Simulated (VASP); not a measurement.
# Band edges against the vacuum: Ge(110)

Aim: ionisation energy and electron affinity of Ge(110), from a slab and a bulk run lined up through core potentials.

Main program and level: VASP 6.6.1; r2SCAN; plane waves and PAW (Ge).

The experiments to compare with:

For Ge, diamond (bulk germanium, literature value), “Evidence for spin-to-charge conversion by Rashba coupling in metallic states at the Fe/Ge(111) interface” (2016, pmc:5171917) quotes earlier work: lattice constant a (cubic lattice constant, quoted experimental value) 5.657 Å [quoted experimental value, passing remark in the paper's theory part; no source or …].

“Electronic and optical properties of SixGe1-x-ySny alloys lattice-matched to Ge” (2021, arxiv:2109.02782) reports for Ge, diamond, by photoreflectance (Ge reference, 300 K): band gap (direct gap E0 (Gamma7c-Gamma8v)) 0.807 eV [room temperature; average of 10 fitting runs of the PR spectrum].

### 1. Set-up

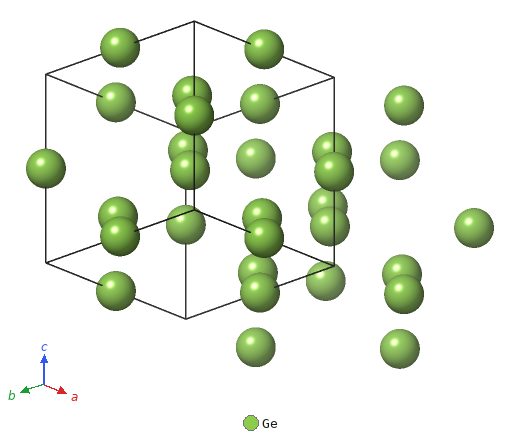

Start, viewed from a free direction; germanium green. 2×1×1 cells are drawn. This picture shows the conventional cell, with its axes. Some periodic images of atoms are drawn too.

### 2. Relaxing the bulk crystal

First cell and atoms are relaxed at a raised cutoff, so that later runs start from this functional's own cell.

INCAR reads:

```
SYSTEM = Ge
PREC = Accurate
ENCUT = 350
EDIFF = 1E-06
NELM = 120
ISMEAR = 0
SIGMA = 0.03
LREAL = .FALSE.
ALGO = Normal
METAGGA = R2SCAN
LASPH = .TRUE.
NBANDS = 10
LORBIT = 11
LWAVE = .FALSE.
LCHARG = .FALSE.
KPAR = 4
IBRION = 2
NSW = 40
ISIF = 3
EDIFFG = -0.02
POTIM = 0.4
```

POSCAR reads:

```
Ge
1.0
    0.0000000000      2.8300000000      2.8300000000
    2.8300000000      0.0000000000      2.8300000000
    2.8300000000      2.8300000000      0.0000000000
Ge
2
Direct
    0.0000000000      0.0000000000      0.0000000000
    0.2500000000      0.2500000000      0.2500000000
```

KPOINTS reads:

```
Automatic mesh
0
Gamma
6 6 6
0 0 0
```

PAW data sets: Ge (PBE family, release 64).

Started as:

```bash
> mpirun -np 4 vasp_std
```

The log of the run:

```text
[banner, memory and clock lines left out]
running    4 mpi-ranks, on    1 nodes
 distrk:  each k-point on    1 cores,    4 groups
 distr:  one band on    1 cores,    1 groups

 POSCAR found type information on POSCAR Ge
 POSCAR found :  1 types and       2 ions
|                                                                             |
|               ----> ADVICE to this user running VASP <----                  |
|                                                                             |
|     You enforced a specific xc type in the INCAR file but a different       |
|     [... a line on the potential file left out ...]
|     I HOPE YOU KNOW WHAT YOU ARE DOING!                                     |
|                                                                             |

 LDA part: xc-table for (None), standard interpolation
 POSCAR, INCAR and KPOINTS ok, starting setup
 FFT: planning ... GRIDC
 FFT: planning ... GRID_SOFT
 FFT: planning ... GRID
 WAVECAR not read
 entering main loop
       N       E                     dE             d eps       ncg     rms          rms(c)
DAV:   1    -0.864852809442E+01   -0.86485E+01   -0.29643E+03   320   0.518E+02
DAV:   2    -0.278860341209E+02   -0.19238E+02   -0.18188E+02   438   0.809E+01
DAV:   3    -0.285030585242E+02   -0.61702E+00   -0.61569E+00   390   0.140E+01
DAV:   4    -0.285048414824E+02   -0.17830E-02   -0.17828E-02   372   0.865E-01
DAV:   5    -0.285048442885E+02   -0.28060E-05   -0.28062E-05   408   0.364E-02    0.319E+00
DAV:   6    -0.276836060853E+02    0.82124E+00   -0.22460E-01   336   0.295E+00    0.216E+00
DAV:   7    -0.276866053492E+02   -0.29993E-02   -0.12732E-01   352   0.230E+00    0.192E-01
DAV:   8    -0.276850847751E+02    0.15206E-02   -0.32481E-03   350   0.362E-01    0.126E-01
DAV:   9    -0.276854217090E+02   -0.33693E-03   -0.23651E-04   340   0.137E-01    0.188E-02
DAV:  10    -0.276854189422E+02    0.27667E-05   -0.95464E-06   418   0.255E-02    0.207E-02
DAV:  11    -0.276854241567E+02   -0.52145E-05   -0.15432E-06   356   0.109E-02    0.141E-03
DAV:  12    -0.276854244596E+02   -0.30284E-06   -0.25848E-08   206   0.150E-03
   1 F= -.27685424E+02 E0= -.27685424E+02  d E =-.276854E+02
 curvature:   0.00 expect dE= 0.000E+00 dE for cont linesearch  0.000E+00
 trial: gam= 0.00000 g(F)=  0.904E-47 g(S)=  0.208E-02 ort = 0.000E+00 (trialstep = 0.100E+01)
 search vector abs. value=  0.208E-02
 bond charge predicted
       N       E                     dE             d eps       ncg     rms          rms(c)
DAV:   1    -0.276864454749E+02   -0.10213E-02   -0.25852E-02   338   0.791E-01    0.128E-01
DAV:   2    -0.276863658154E+02    0.79659E-04   -0.57713E-04   342   0.170E-01    0.716E-02
DAV:   3    -0.276861796243E+02    0.18619E-03   -0.36690E-04   336   0.118E-01    0.222E-02
DAV:   4    -0.276861802194E+02   -0.59511E-06   -0.41737E-06   354   0.156E-02
   2 F= -.27686180E+02 E0= -.27686180E+02  d E =-.755760E-03
 trial-energy change:   -0.000756  1 .order   -0.000789   -0.002078    0.000499
 step:   0.7935(harm=  0.8062)  dis= 0.00000  next Energy=   -27.686232 (dE=-0.808E-03)
 bond charge predicted
       N       E                     dE             d eps       ncg     rms          rms(c)
DAV:   1    -0.276862415851E+02   -0.61961E-04   -0.11308E-03   340   0.167E-01    0.263E-02
DAV:   2    -0.276862393502E+02    0.22349E-05   -0.24511E-05   342   0.354E-02    0.148E-02
DAV:   3    -0.276862341578E+02    0.51924E-05   -0.15762E-05   340   0.244E-02    0.465E-03
DAV:   4    -0.276862345458E+02   -0.38804E-06   -0.16612E-07   184   0.320E-03
   3 F= -.27686235E+02 E0= -.27686235E+02  d E =-.810086E-03
 curvature:  -0.40 expect dE=-0.361E-07 dE for cont linesearch -0.361E-07
 trial: gam=-0.00654 g(F)=  0.129E-47 g(S)=  0.900E-07 ort = 0.137E-04 (trialstep = 0.959E+00)
 search vector abs. value=  0.104E-09
 reached required accuracy - stopping structural energy minimisation
```

It took 26 s on 4 MPI ranks of AMD EPYC 7R43, shared host; peak memory 0.41 GiB.

The logs omit lines about the potential files and the build; timing stands in the text.

OUTCAR, selected parts (step 2):

```text
ion  position               nearest neighbor table
   1  0.000  0.000  0.000-   2 2.45   2 2.45   2 2.45   2 2.45
   2  0.250  0.250  0.250-   1 2.45   1 2.45   1 2.45   1 2.45

  LATTYP: Found a face centered cubic cell.
 ALAT       =     5.6600000000

 Subroutine GETGRP returns: Found 48 space group operations
 (whereof 24 operations were pure point group operations)

The static configuration has the point symmetry T_d .
 The point group associated with its full space group is O_h .

 Found     16 irreducible k-points:

   k-points           NKPTS =     16   k-points in BZ     NKDIM =     16   number of bands    NBANDS=     10

   dimension x,y,z NGX =    24 NGY =   24 NGZ =   24
   dimension x,y,z NGXF=    48 NGYF=   48 NGZF=   48

   ENCUT  =  350.0 eV  25.72 Ry    5.07 a.u.   6.11  6.11  6.11*2*pi/ulx,y,z

   NELECT =       8.0000    total number of electrons

 k-points in reciprocal lattice and weights: Automatic mesh
   0.00000000  0.00000000  0.00000000       0.005
   0.16666667  0.00000000  0.00000000       0.037
   0.33333333  0.00000000  0.00000000       0.037
   0.50000000  0.00000000  0.00000000       0.019
   0.16666667  0.16666667  0.00000000       0.028
   0.33333333  0.16666667  0.00000000       0.111
   0.50000000  0.16666667  0.00000000       0.111
  -0.33333333  0.16666667  0.00000000       0.111
  -0.16666667  0.16666667  0.00000000       0.056
[...]
-0.33333333  0.33333333  0.16666667       0.111
  -0.33333333  0.50000000  0.16666667       0.056

 average (electrostatic) potential at core
       1 -37.1090       2 -37.1090

 E-fermi :   3.5982

 k-point     1 :       0.0000    0.0000    0.0000
  band No.  band energies     occupation
      1      -9.7506      2.00000
      2       3.4712      2.00000
      3       3.4712      2.00000
      4       3.4712      2.00000
      5       3.8623      0.00000
      6       6.1983      0.00000
      7       6.1983      0.00000
      8       6.1983      0.00000
      9      10.4900      0.00000
    ...

 k-point     2 :       0.1667    0.0000    0.0000
  band No.  band energies     occupation
      1      -9.4020      2.00000
      2       0.2831      2.00000
      3       2.9301      2.00000
      4       2.9301      2.00000
      5       4.6977      0.00000
      6       6.9168      0.00000
      7       6.9168      0.00000
      8       7.9612      0.00000
      9      11.8719      0.00000
    ...

 k-point     3 :       0.3333    0.0000    0.0000
  band No.  band energies     occupation
      1      -8.4371      2.00000
      2      -2.7732      2.00000
      3       2.2555      2.00000
      4       2.2555      2.00000
      5       4.1466      0.00000
      6       7.4856      0.00000
      7       7.4856      0.00000
      8      10.9747      0.00000
      9      11.9058      0.00000
    ...

  Total        0.0012470      0.0012470      0.0012470      0.0000000     -0.0000000      0.0000000
  in kB        0.0436916      0.0436916      0.0436916      0.0000000     -0.0000000      0.0000000
  external PRESSURE =       0.0436916 kB  Pullay stress =       0.0000000 kB

  energy-cutoff  :      350.00
  volume of cell :       45.73
      direct lattice vectors                 reciprocal lattice vectors
    -0.000000000  2.838209230  2.838209230    -0.176167421  0.176167421  0.176167421
     2.838209230 -0.000000000  2.838209230     0.176167421 -0.176167421  0.176167421
     2.838209230  2.838209230 -0.000000000     0.176167421  0.176167421 -0.176167421

 POSITION                                       TOTAL-FORCE (eV/Angst)
 -----------------------------------------------------------------------------------
      0.00000      0.00000      0.00000         0.000000     -0.000000     -0.000000
      1.41910      1.41910      1.41910        -0.000000      0.000000      0.000000
 -----------------------------------------------------------------------------------
    total drift:                               -0.000000     -0.000000      0.000000

  FREE ENERGIE OF THE ION-ELECTRON SYSTEM (eV)
  ---------------------------------------------------
  free  energy   TOTEN  =       -27.6862345458 eV

  energy  without entropy=      -27.6862345458  energy(sigma->0) =      -27.68623455

 reached required accuracy - stopping structural energy minimisation

 total charge
# of ion       s       p       d       tot
------------------------------------------
    1        1.117   1.290   0.064   2.472
    2        1.117   1.290   0.064   2.472
--------------------------------------------------
tot          2.235   2.581   0.128   4.944

[... 3 further parts left out ...]
```

CONTCAR:

```
Ge
   1.00000000000000
    -0.0000000000000000    2.8382092298567159    2.8382092298567159
     2.8382092298567159   -0.0000000000000000    2.8382092298567159
     2.8382092298567159    2.8382092298567159   -0.0000000000000000
  Ge
     2
Direct
     0.0000000000000000    0.0000000000000000    0.0000000000000000
     0.2500000000000000    0.2500000000000000    0.2500000000000000
```

The PAW data sets were made with PBE, which is usual practice but a small mismatch for other functionals. The data set Ge keeps the semicore shell frozen, which is cheaper and a little less accurate. The run keeps the 48 symmetry operations of its start, so it cannot find a distortion of lower symmetry.

The steps of the relaxation:

| step | energy less that of the first step (eV) | largest force (eV/Å) | pressure (GPa) | volume (Å³) |
| --- | --- | --- | --- | --- |
| 1 | 0.0000 | 0.0000 | 0.67 | 45.33 |
| 2 | -0.0008 | 0.0000 | -0.16 | 45.83 |
| 3 | -0.0008 | 0.0000 | 0.00 | 45.73 |

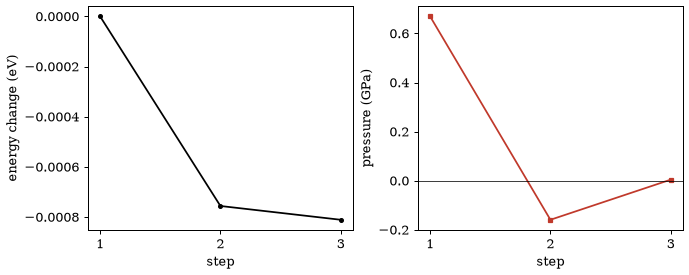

Energy and pressure along the relaxation.

| conventional cell, symmetrised | before | after | change |
| --- | --- | --- | --- |
| a (Å) | 5.660 | 5.676 | +0.3 % |
| b (Å) | 5.660 | 5.676 | +0.3 % |
| c (Å) | 5.660 | 5.676 | +0.3 % |
| volume (Å³/atom) | 22.67 | 22.86 | +0.9 % |

The relaxed structure:

```
Ge
1.0
     0.00000    2.83821    2.83821
     2.83821    0.00000    2.83821
     2.83821    2.83821    0.00000
Ge
2
Direct
  0.00000 0.00000 0.00000
  0.25000 0.25000 0.25000
```

This step gave:

```yaml
electronic_cycles: 20
electrons: 8
free_energy_toten: -27.69 eV
fermi_energy: 3.598 eV
```

The run ended after 3 ionic steps, 0.001 eV below its first step, once forces and stress met EDIFFG = -0.02.

### 3. Band edges of the bulk

A static bulk run at the slab's cutoff gives the band edges and the core potentials that tie them to the slab.

INCAR reads:

```
SYSTEM = Ge
PREC = Normal
ENCUT = 320
EDIFF = 1E-06
NELM = 120
ISMEAR = 0
SIGMA = 0.03
LREAL = .FALSE.
ALGO = Normal
METAGGA = R2SCAN
LASPH = .TRUE.
NBANDS = 10
LORBIT = 11
LWAVE = .FALSE.
LCHARG = .FALSE.
KPAR = 4
```

POSCAR reads:

```
Ge
1.0
    0.0000000000      2.8382092299      2.8382092299
    2.8382092299      0.0000000000      2.8382092299
    2.8382092299      2.8382092299      0.0000000000
Ge
2
Direct
    0.0000000000      0.0000000000      0.0000000000
    0.2500000000      0.2500000000      0.2500000000
```

KPOINTS reads:

```
Automatic mesh
0
Gamma
13 13 13
0 0 0
```

Started as:

```bash
> mpirun -np 4 vasp_std
```

The log of the run:

```text
[banner, memory and clock lines left out]
running    4 mpi-ranks, on    1 nodes
 distrk:  each k-point on    1 cores,    4 groups
 distr:  one band on    1 cores,    1 groups

 POSCAR found type information on POSCAR Ge
 POSCAR found :  1 types and       2 ions
 [... a notice as in an earlier step ...]

 LDA part: xc-table for (None), standard interpolation
 POSCAR, INCAR and KPOINTS ok, starting setup
 FFT: planning ... GRIDC
 FFT: planning ... GRID_SOFT
 FFT: planning ... GRID
 WAVECAR not read
 entering main loop
       N       E                     dE             d eps       ncg     rms          rms(c)
DAV:   1    -0.108437186372E+02   -0.10844E+02   -0.25460E+03  1680   0.460E+02
DAV:   2    -0.280747008323E+02   -0.17231E+02   -0.16614E+02  2240   0.773E+01
DAV:   3    -0.285482989465E+02   -0.47360E+00   -0.47295E+00  2058   0.129E+01
DAV:   4    -0.285494103410E+02   -0.11114E-02   -0.11113E-02  2040   0.703E-01
DAV:   5    -0.285494119842E+02   -0.16432E-05   -0.16431E-05  1960   0.273E-02    0.313E+00
DAV:   6    -0.277207645969E+02    0.82865E+00   -0.22125E-01  1774   0.289E+00    0.212E+00
DAV:   7    -0.277254473747E+02   -0.46828E-02   -0.12239E-01  1964   0.223E+00    0.195E-01
DAV:   8    -0.277237940969E+02    0.16533E-02   -0.33896E-03  1850   0.368E-01    0.127E-01
DAV:   9    -0.277241190929E+02   -0.32500E-03   -0.24534E-04  1836   0.137E-01    0.200E-02
DAV:  10    -0.277241145818E+02    0.45111E-05   -0.90579E-06  2126   0.247E-02    0.229E-02
DAV:  11    -0.277241205732E+02   -0.59914E-05   -0.19337E-06  1818   0.122E-02    0.144E-03
DAV:  12    -0.277241209376E+02   -0.36441E-06   -0.30877E-08  1026   0.160E-03
   1 F= -.27724121E+02 E0= -.27724121E+02  d E =-.214448E-22
```

It took 17 s on 4 MPI ranks; peak memory 0.37 GiB; 66 s of CPU time.

OUTCAR, selected parts (step 3):

```text
  LATTYP: Found a face centered cubic cell.
 ALAT       =     5.6764184598

 Found     84 irreducible k-points:

   k-points           NKPTS =     84   k-points in BZ     NKDIM =     84   number of bands    NBANDS=     10

   dimension x,y,z NGX =    18 NGY =   18 NGZ =   18
   dimension x,y,z NGXF=    36 NGYF=   36 NGZF=   36

   ENCUT  =  320.0 eV  23.52 Ry    4.85 a.u.   5.85  5.85  5.85*2*pi/ulx,y,z

   NELECT =       8.0000    total number of electrons

 E-fermi :   3.6605

 k-point     1 :       0.0000    0.0000    0.0000
  band No.  band energies     occupation
      1      -9.7597      2.00000
      2       3.4625      2.00000
      3       3.4625      2.00000
      4       3.4625      2.00000
      5       3.8516      0.00000
      6       6.1919      0.00000
      7       6.1919      0.00000
      8       6.1919      0.00000
      9      10.4889      0.00000
    ...

 k-point     2 :       0.0769    0.0000    0.0000
  band No.  band energies     occupation
      1      -9.6847      2.00000
      2       2.1228      2.00000
      3       3.3138      2.00000
      4       3.3138      2.00000
      5       4.6626      0.00000
      6       6.3909      0.00000
      7       6.3909      0.00000
      8       6.5595      0.00000
      9      10.8705      0.00000
    ...

  Total        0.0353592      0.0353592      0.0353592     -0.0000000     -0.0000000      0.0000000
  in kB        1.2389396      1.2389396      1.2389396     -0.0000000     -0.0000000      0.0000000
  external PRESSURE =       1.2389396 kB  Pullay stress =       0.0000000 kB

  energy-cutoff  :      320.00
  volume of cell :       45.73
      direct lattice vectors                 reciprocal lattice vectors
     0.000000000  2.838209230  2.838209230    -0.176167421  0.176167421  0.176167421
     2.838209230  0.000000000  2.838209230     0.176167421 -0.176167421  0.176167421
     2.838209230  2.838209230  0.000000000     0.176167421  0.176167421 -0.176167421

 POSITION                                       TOTAL-FORCE (eV/Angst)
 -----------------------------------------------------------------------------------
      0.00000      0.00000      0.00000        -0.000000     -0.000000     -0.000000
      1.41910      1.41910      1.41910         0.000000      0.000000      0.000000
 -----------------------------------------------------------------------------------
    total drift:                               -0.000000     -0.000000      0.000000

  FREE ENERGIE OF THE ION-ELECTRON SYSTEM (eV)
  ---------------------------------------------------
  free  energy   TOTEN  =       -27.7241209376 eV

  energy  without entropy=      -27.7241209376  energy(sigma->0) =      -27.72412094

 total charge
# of ion       s       p       d       tot
------------------------------------------
    1        1.124   1.283   0.064   2.471
    2        1.124   1.283   0.064   2.471
--------------------------------------------------
tot          2.248   2.566   0.128   4.941

[... 2 parts as in an earlier step ...]

[... 7 further parts left out ...]
```

The gap is read on the k-mesh alone, so it is an upper bound where the band edges lie off the mesh.

Numbers from this step:

```yaml
electronic_cycles: 12
free_energy_toten: -27.72 eV
fermi_energy: 3.660 eV
metallic: no
gap_on_the_k_mesh: 0.3891 eV
least_direct_gap_on_the_k_mesh: 0.3891 eV
```

[end of part 1 of 3]

[Lines on the potential files, build, host, timing and source positions are cut from VASP's logs without a mark.]

[Logs are printed without paths, hosts, clocks, repeated set-up lines and the standing remarks that a program may print on its own settings, such as how far it seeks lower states.]

[Hosts, paths, dates, database ids (printed as entryN), source tags and the programs' standing remarks are cut or masked in the printed files.]

[Runs that stopped without an error message from VASP are left out.]

[In band tables of VASP the shares of atoms and orbitals are scaled to a sum of 1 inside the atoms' spheres.]
